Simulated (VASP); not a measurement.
**Born-charge calculation of CdTe (part 1 of 2)**

- system: CdTe (F-43m, 2 atoms in the cell)
- method: Kohn-Sham DFT of a periodic cell, PBE, VASP PAW PBE potentials, recommended, no spin polarisation (VASP 6.6.1)

The structure derives from an entry of the Crystallography Open Database.

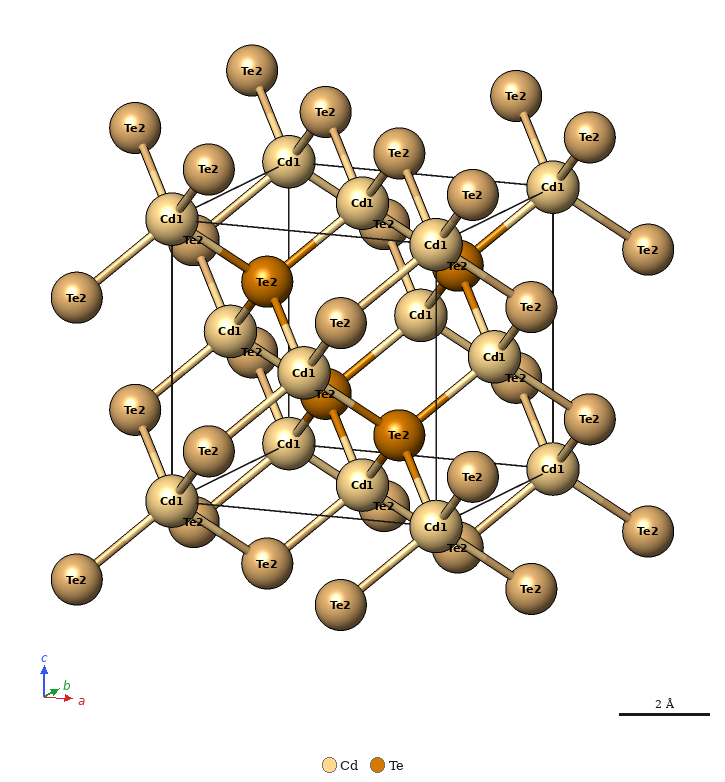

The input geometry (ball-and-stick view of the cell 4 times as large as that of the calculation, set on its symmetry axes, seen slightly off an axis; neighbours outside the cell are drawn fainter; atoms are numbered from 1 in the order of the input). Near neighbours in the crystal (not all of them lie inside the picture): Cd has 4 Te at 2.78 Å; Te has 4 Cd at 2.78 Å.

INCAR:
```
SYSTEM = CdTe
ALGO = Normal
EDIFF = 1E-8
ENCUT = 250
GGA = PE
IBRION = 8
ISIF = 2
ISMEAR = 0
LASPH = .TRUE.
LCHARG = .FALSE.
LEPSILON = .TRUE.
LREAL = .FALSE.
LWAVE = .FALSE.
NELM = 100
NSW = 1
PREC = Accurate
SIGMA = 0.02
```

KPOINTS:
```
k-points
0
G
  8 8 8
  0 0 0
```

POSCAR:
```
CdTe                                    
1.0
   -0.0000000000      3.2114208215      3.2114208215
    3.2114208215      0.0000000000      3.2114208215
    3.2114208215      3.2114208215     -0.0000000000
  Cd              Te            
     1     1
Direct
     0.0000000000000000    0.0000000000000000    0.0000000000000000
     0.2500000000000000    0.2500000000000000    0.2500000000000000
```

Run on 1 thread of Intel Xeon @ 2.90GHz (Ice Lake), 64 GiB of memory available, shared host.

Launched with:
```bash
cat potpaw_PBE.64/Cd/POTCAR potpaw_PBE.64/Te/POTCAR > POTCAR
mpirun -np 1 vasp_std > vasp.out
```

OSZICAR:
```
N       E                     dE             d eps       ncg     rms          rms(c)
DAV:   1     0.573574436343E+02    0.57357E+02   -0.59205E+03   818   0.661E+02
DAV:   2    -0.326411787084E+01   -0.60622E+02   -0.59091E+02   909   0.191E+02
DAV:   3    -0.493626667197E+01   -0.16721E+01   -0.16704E+01   869   0.325E+01
DAV:   4    -0.495262918502E+01   -0.16363E-01   -0.16362E-01  1052   0.287E+00
DAV:   5    -0.495276445759E+01   -0.13527E-03   -0.13527E-03   834   0.179E-01    0.542E+00
DAV:   6    -0.472645655721E+01    0.22631E+00   -0.51071E-01   849   0.906E+00    0.430E+00
DAV:   7    -0.471295792276E+01    0.13499E-01   -0.12066E-01   849   0.252E+00    0.170E+00
DAV:   8    -0.471357567988E+01   -0.61776E-03   -0.95052E-03   789   0.117E+00    0.593E-01
DAV:   9    -0.471397082556E+01   -0.39515E-03   -0.86049E-04   844   0.304E-01    0.126E-01
DAV:  10    -0.471400903157E+01   -0.38206E-04   -0.89689E-05   859   0.934E-02    0.588E-02
[... 120 further cycles ...]
RMM:   2    -0.480989447764E-01   -0.66126E-03   -0.17060E-03  3826   0.257E-01    0.105E-01
RMM:   3    -0.482345153688E-01   -0.13557E-03   -0.62601E-05  3958   0.582E-02    0.621E-02
RMM:   4    -0.484952446434E-01   -0.26073E-03   -0.28955E-05  3936   0.423E-02    0.509E-03
RMM:   5    -0.485059019766E-01   -0.10657E-04   -0.45442E-07  4071   0.587E-03    0.270E-03
RMM:   6    -0.485099155180E-01   -0.40135E-05   -0.30266E-07  3960   0.349E-03    0.593E-04
RMM:   7    -0.485110993640E-01   -0.11838E-05   -0.10452E-07  4064   0.886E-04    0.145E-04
RMM:   8    -0.485117073116E-01   -0.60795E-06   -0.24440E-08  4088   0.293E-04    0.582E-05
RMM:   9    -0.485116805027E-01    0.26809E-07    0.15541E-09  3807   0.120E-04    0.152E-05
RMM:  10    -0.485117243592E-01   -0.43857E-07   -0.30106E-10  4194   0.188E-05    0.568E-06
RMM:  11    -0.485117303718E-01   -0.60126E-08   -0.16081E-09  3789   0.883E-06    0.119E-06
 Linear response finished
```

Parts of OUTCAR:
```
SYSTEM = CdTe
   EDIFF = 1E-8
   ENCUT = 250
   GGA = PE
   IBRION = 8
   ISIF = 2
   ISMEAR = 0
   LASPH = .TRUE.
   LEPSILON = .TRUE.
   LREAL = .FALSE.
   NELM = 100
   NSW = 1
   PREC = Accurate

 ion  position               nearest neighbor table
   1  0.000  0.000  0.000-   2 2.78   2 2.78   2 2.78   2 2.78
   2  0.250  0.250  0.250-   1 2.78   1 2.78   1 2.78   1 2.78

  LATTYP: Found a face centered cubic cell.
 ALAT       =     6.4228416430

  Lattice vectors:

 A1 = (   0.0000000000,   3.2114208215,   3.2114208215)
 A2 = (   3.2114208215,   0.0000000000,   3.2114208215)
 A3 = (   3.2114208215,   3.2114208215,   0.0000000000)

Analysis of symmetry for initial positions (statically):
=====================================================================
 Subroutine PRICEL returns:
 Original cell was already a primitive cell.

 Routine SETGRP: Setting up the symmetry group for a
 face centered cubic supercell.

 Subroutine GETGRP returns: Found 24 space group operations
 (whereof 24 operations were pure point group operations)
 out of a pool of 48 trial point group operations.

The static configuration has the point symmetry T_d .

Analysis of symmetry for dynamics (positions and initial velocities):
=====================================================================
 Subroutine PRICEL returns:
 Original cell was already a primitive cell.

 Routine SETGRP: Setting up the symmetry group for a
 face centered cubic supercell.

 Subroutine GETGRP returns: Found 24 space group operations
 (whereof 24 operations were pure point group operations)
 out of a pool of 48 trial point group operations.

The dynamic configuration has the point symmetry T_d .

 Subroutine INISYM returns: Found 24 space group operations
 (whereof 24 operations are pure point group operations),
 and found     1 'primitive' translations

----------------------------------------------------------------------------------------

                                     Primitive cell

  volume of cell :      66.2402

  direct lattice vectors                    reciprocal lattice vectors
     0.000000000  3.211420821  3.211420821    -0.155694326  0.155694326  0.155694326
     3.211420821  0.000000000  3.211420821     0.155694326 -0.155694326  0.155694326
     3.211420821  3.211420821  0.000000000     0.155694326  0.155694326 -0.155694326

  length of vectors
     4.541634880  4.541634880  4.541634880     0.269670483  0.269670483  0.269670483

  position of ions in fractional coordinates (direct lattice)
     0.000000000  0.000000000  0.000000000
     0.250000000  0.250000000  0.250000000

  ion indices of the primitive-cell ions
   primitive index   ion index
                 1           1
                 2           2

----------------------------------------------------------------------------------------

 KPOINTS: k-points

Automatic generation of k-mesh.
 Grid dimensions read from file:
 generate k-points for:    8    8    8

 Generating k-lattice:

  Cartesian coordinates                     Fractional coordinates (reciprocal lattice)
    -0.019461791  0.019461791  0.019461791     0.125000000  0.000000000  0.000000000
     0.019461791 -0.019461791  0.019461791     0.000000000  0.125000000  0.000000000
     0.019461791  0.019461791 -0.019461791     0.000000000  0.000000000  0.125000000

  Length of vectors
     0.033708810  0.033708810  0.033708810

  Shift w.r.t. Gamma in fractional coordinates (k-lattice)
     0.000000000  0.000000000  0.000000000

 Subroutine IBZKPT returns following result:
 ===========================================

 Found     29 irreducible k-points:

 Following reciprocal coordinates:
            Coordinates               Weight
  0.000000  0.000000  0.000000      1.000000
  0.125000  0.000000  0.000000      8.000000
  0.250000  0.000000  0.000000      8.000000
  0.375000  0.000000  0.000000      8.000000
  0.500000  0.000000  0.000000      4.000000
  0.125000  0.125000  0.000000      6.000000
  0.250000  0.125000  0.000000     24.000000
  0.375000  0.125000  0.000000     24.000000
  0.500000  0.125000  0.000000     24.000000
 -0.375000  0.125000  0.000000     24.000000
 -0.250000  0.125000  0.000000     24.000000
 -0.125000  0.125000  0.000000     12.000000
  0.250000  0.250000  0.000000      6.000000
  0.375000  0.250000  0.000000     24.000000
  0.500000  0.250000  0.000000     24.000000
 -0.375000  0.250000  0.000000     24.000000
 -0.250000  0.250000  0.000000     12.000000
  0.375000  0.375000  0.000000      6.000000
  0.500000  0.375000  0.000000     24.000000
 -0.375000  0.375000  0.000000     12.000000
  0.500000  0.500000  0.000000      3.000000
  0.375000  0.250000  0.125000     24.000000
  0.500000  0.250000  0.125000     48.000000
 -0.375000  0.250000  0.125000     24.000000
 [... further k-points ...]
   k-points           NKPTS =     29   k-points in BZ     NKDIM =     29   number of bands    NBANDS=     13
   number of dos      NEDOS =    301   number of ions     NIONS =      2
   total plane-waves  NPLWV =  13824
   dimension x,y,z NGX =    24 NGY =   24 NGZ =   24
   dimension x,y,z NGXF=    48 NGYF=   48 NGZF=   48
   ions per type =               1   1
   NGX,Y,Z   is equivalent  to a cutoff of   8.79,  8.79,  8.79 a.u.
   NGXF,Y,Z  is equivalent  to a cutoff of  17.57, 17.57, 17.57 a.u.
 SYSTEM =  CdTe
   PREC   = accura    normal or accurate (medium, high low for compatibility)
   ISTART =      0    job   : 0-new  1-cont  2-samecut
   ICHARG =      2    charge: 1-file 2-atom 10-const
   ISPIN  =      1    spin polarized calculation?
   LNONCOLLINEAR =      F non collinear calculations
   LSORBIT =      F    spin-orbit coupling
   LASPH  =      T    aspherical Exc in radial PAW
   ENCUT  =  250.0 eV  18.37 Ry    4.29 a.u.   5.86  5.86  5.86*2*pi/ulx,y,z
   NELM   =    100;   NELMIN=  2; NELMDL= -5     # of ELM steps
   EDIFF  = 0.1E-07   stopping-criterion for ELM
   LREAL  =      F    real-space projection
   EDIFFG = 0.1E-06   stopping-criterion for IOM
   NSW    =      1    number of steps for IOM
   IBRION =      8    ionic relax: 0-MD 1-quasi-New 2-CG
   NFREE  =      0    steps in history (QN), initial steepest desc. (CG)
   ISIF   =      2    stress and relaxation
   ISYM   =      2    0-nonsym 1-usesym 2-fastsym
   POTIM  = 0.5000    time-step for ionic-motion
   TEBEG  =    0.0;   TEEND  =   0.0 temperature during run
   PSTRESS=    0.0 pullay stress
   NELECT =      18.0000    total number of electrons
   NUPDOWN=      -1.0000    fix difference up-down
   EMIN   =  10.00;   EMAX   =-10.00  energy-range for DOS
   EFERMI =   0.00;   METHOD = LEGACY
   ISMEAR =     0;   SIGMA  =   0.02  broadening in eV -4-tet -1-fermi 0-gaus
   EFERMI_NEDOS =   21; number of points for ismear=-14 and -15
   IALGO  =     38    algorithm
   IMIX   =      4    mixing-type and parameters
     AMIX     =   0.40;   BMIX     =  1.00
     AMIX_MAG =   1.60;   BMIX_MAG =  1.00
  volume/ion in A,a.u.               =      33.12       223.51
  Fermi-wavevector in a.u.,A,eV,Ry     =   1.060372  2.003813 15.298252  1.124390
  Thomas-Fermi vector in A             =   2.195751
   LORBIT       =      0    0 simple, 1 ext, 2 COOP (PROOUT), +10 PAW based schemes
   GGA     = PE    functional components
   LHFCALC =     F    Hartree Fock is set to
   AEXX    =    0.0000 exact exchange contribution
   IVDW    =     0    specifies the selected vdW correction
   LEPSILON=     T    determine dielectric tensor
   LRPA    =     F    only Hartree local field effects (RPA)
 non-spin polarized calculation
 Gauss-broadening in eV      SIGMA  =   0.02
  energy-cutoff  :      250.00
  volume of cell :       66.24
 maximum number of plane-waves:       609
   NGX = 11   NGY = 11   NGZ = 11

--------------------------------------- Ionic step        1  -------------------------------------------

 number of electron      17.9999963 magnetization

 E-fermi :   2.7112     XC(G=0):  -8.7046     alpha+bet : -7.6321

 val. band max:        2.5971407649   @ k =   0.0000   0.0000   0.0000
 cond. band min:       3.4494743175   @ k =   0.0000   0.0000   0.0000
 fundamental gap:      0.8523335526
 Fermi energy:         2.7111664823

 k-point     1 :       0.0000    0.0000    0.0000
  band No.  band energies     occupation
      1      -8.7334      2.00000
      2      -5.8326      2.00000
      3      -5.8326      2.00000
      4      -5.8326      2.00000
      5      -5.5541      2.00000
      6      -5.5541      2.00000
      7       2.5971      2.00000
      8       2.5971      2.00000
      9       2.5971      2.00000
     10       3.4495      0.00000
     11       7.1807      0.00000
     12       7.1807      0.00000
     13       7.1807      0.00000

 k-point     2 :       0.1250    0.0000    0.0000
  band No.  band energies     occupation
      1      -8.6718      2.00000
      2      -5.8145      2.00000
      3      -5.8145      2.00000
      4      -5.7799      2.00000
      5      -5.5465      2.00000
      6      -5.5465      2.00000
      7       1.3547      2.00000
      8       2.4537      2.00000
      9       2.4537      2.00000
     10       4.3198      0.00000
     11       7.1855      0.00000
     12       7.4012      0.00000
     13       7.4012      0.00000

 k-point     3 :       0.2500    0.0000    0.0000
  band No.  band energies     occupation
      1      -8.5227      2.00000
      2      -5.7888      2.00000
      3      -5.7888      2.00000
      4      -5.6195      2.00000
      5      -5.5505      2.00000
      6      -5.5505      2.00000
      7      -0.2031      2.00000
      8       2.1461      2.00000
      9       2.1461      2.00000
     10       4.6322      0.00000
     11       7.7478      0.00000
     12       7.7478      0.00000
     13       8.0233      0.00000
```

Cost: the VASP run behind this (2 atoms in its input) took 2 min on one MPI rank of Intel Xeon Platinum 8375C (Ice Lake). The machine was shared, so the time is rough.
